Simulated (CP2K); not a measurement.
**Ba2N: density, localisation and related maps**

The calculation's input:

```
&GLOBAL
  PROJECT ba2n_scf
  RUN_TYPE ENERGY_FORCE
  PRINT_LEVEL LOW
&END GLOBAL
&FORCE_EVAL
  METHOD QS
  STRESS_TENSOR ANALYTICAL
  &DFT
    BASIS_SET_FILE_NAME BASIS_MOLOPT_UZH
    POTENTIAL_FILE_NAME POTENTIAL_UZH
    &MGRID
      CUTOFF 450
      REL_CUTOFF 60
      NGRIDS 5
    &END MGRID
    &QS
      METHOD GPW
      EPS_DEFAULT 1.0E-10
    &END QS
    &KPOINTS
      SCHEME MONKHORST-PACK 8 8 8
      GAMMA_CENTERED T
      SYMMETRY T
      SYMMETRY_BACKEND SPGLIB
    &END KPOINTS
    &SCF
      SCF_GUESS ATOMIC
      EPS_SCF 1.0E-6
      MAX_SCF 100
      ADDED_MOS 12
      CHOLESKY OFF
      EPS_EIGVAL 1.0E-7
      &DIAGONALIZATION ON
        ALGORITHM STANDARD
      &END DIAGONALIZATION
      &MIXING ON
        METHOD BROYDEN_MIXING
        ALPHA 0.4
        BETA 1.5
        NBUFFER 8
      &END MIXING
      &SMEAR ON
        METHOD GAUSSIAN
        SIGMA [eV] 0.05
      &END SMEAR
    &END SCF
    &XC
      &XC_FUNCTIONAL
        &GGA_X_PBE
        &END GGA_X_PBE
        &GGA_C_PBE
        &END GGA_C_PBE
      &END XC_FUNCTIONAL
    &END XC
    &PRINT
      &KPOINTS ON
      &END KPOINTS
      &MULLIKEN ON
      &END MULLIKEN
      &MO ON
        ENERGIES T
        OCCUPATION_NUMBERS T
        &EACH
          QS_SCF 0
        &END EACH
        ADD_LAST NUMERIC
      &END MO
      &E_DENSITY_CUBE ON
        STRIDE 1
      &END E_DENSITY_CUBE
      &V_HARTREE_CUBE ON
        STRIDE 1
      &END V_HARTREE_CUBE
      &ELF_CUBE ON
        STRIDE 1
      &END ELF_CUBE
    &END PRINT
  &END DFT
  &SUBSYS
    &CELL
      A 7.8285740700 0.0000000000 0.0000000000
      B 6.7918053785 3.8933214188 0.0000000000
      C 6.7918053785 1.8086179942 3.4477315182
      PERIODIC XYZ
    &END CELL
    &COORD
      SCALED
      Ba  0.7335300000 0.7335300000 0.7335300000
      Ba  0.2664700000 0.2664700000 0.2664700000
      N   0.0000000000 0.0000000000 0.0000000000
    &END COORD
    &KIND Ba
      BASIS_SET TZVP-MOLOPT-PBE-GTH-q10
      POTENTIAL GTH-PBE-q10
    &END KIND
    &KIND N
      BASIS_SET TZVP-MOLOPT-PBE-GTH-q5
      POTENTIAL GTH-PBE-q5
    &END KIND
    &PRINT
      &ATOMIC_COORDINATES ON
      &END ATOMIC_COORDINATES
      &CELL ON
      &END CELL
    &END PRINT
  &END SUBSYS
  &PRINT
    &FORCES ON
    &END FORCES
    &STRESS_TENSOR ON
    &END STRESS_TENSOR
  &END PRINT
&END FORCE_EVAL
```

Command:

```sh
OMP_NUM_THREADS=1 cp2k.psmp -i ba2n_scf.inp -o ba2n_scf.out
```

Below, planes, directions and counts refer to the conventional cell (a = 4.03 Å, b = 4.03 Å, c = 22.42 Å, α = 90.00°, β = 90.00°, γ = 120.00°).

Space group R-3m.

All numbers below come from Kohn-Sham DFT of a periodic cell, PBE, GTH-PBE with UZH-TZVP basis (CP2K).

The density is the valence pseudo-density of a pseudopotential calculation; it isn't the true density close to the nuclei.

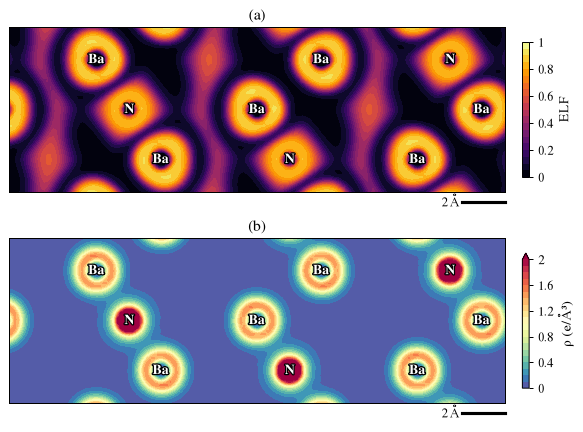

Figure 1. (a) electron localisation function; (b) valence charge density (pseudo) on the (110) plane of the conventional cell.

> What does the map show?

The section cuts through Ba and N sites.
Ba–N (2.77 Å): ρ is about 0.25 e/Å³ halfway; the ELF is about 0.15 at the midpoint; a closed-shell, largely ionic contact.
Between the atoms the lowest density in this plane is 0.02 e/Å³.
The features right at Ba lie inside the core regions, where the map follows smoothed inner orbitals and isn't to be read closely.

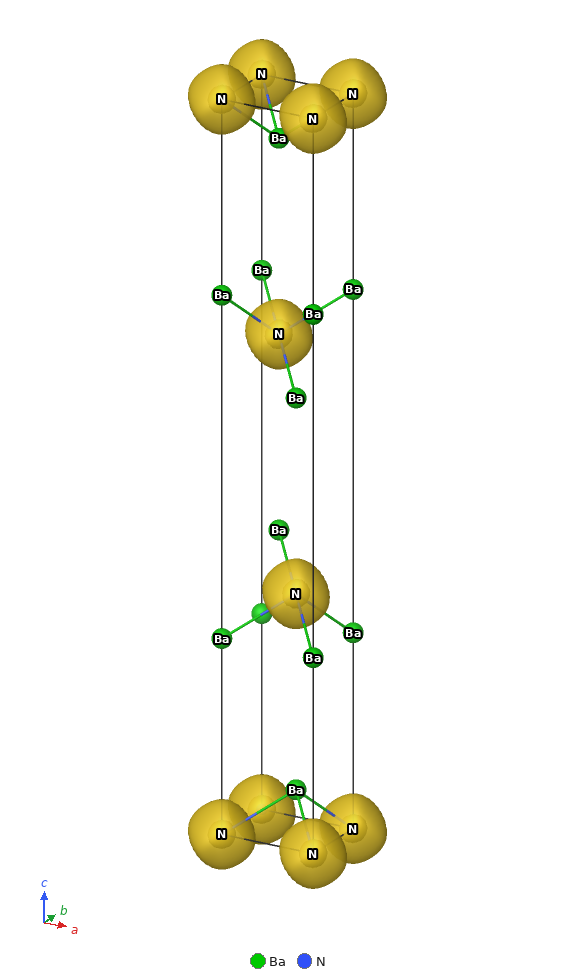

Figure 2. Isosurface of the ELF at 0.7 (yellow), seen slightly off an axis. Only the valence region is drawn (cores and ρ < 0.01 e/Å³ removed). Sticks mark near contacts.

> Where are the electrons localised?

At this value the surface marks out three regions wrapped around N (the valence shell of each), counted in one cell of 9 atoms. Regions shared between cells count once.

The PBE single point behind this (3 atoms in its input) took 9.5 min (wall time) on one thread of Intel Xeon Platinum 8259CL (Skylake/Cascade Lake). The host was shared, so the time is rough.
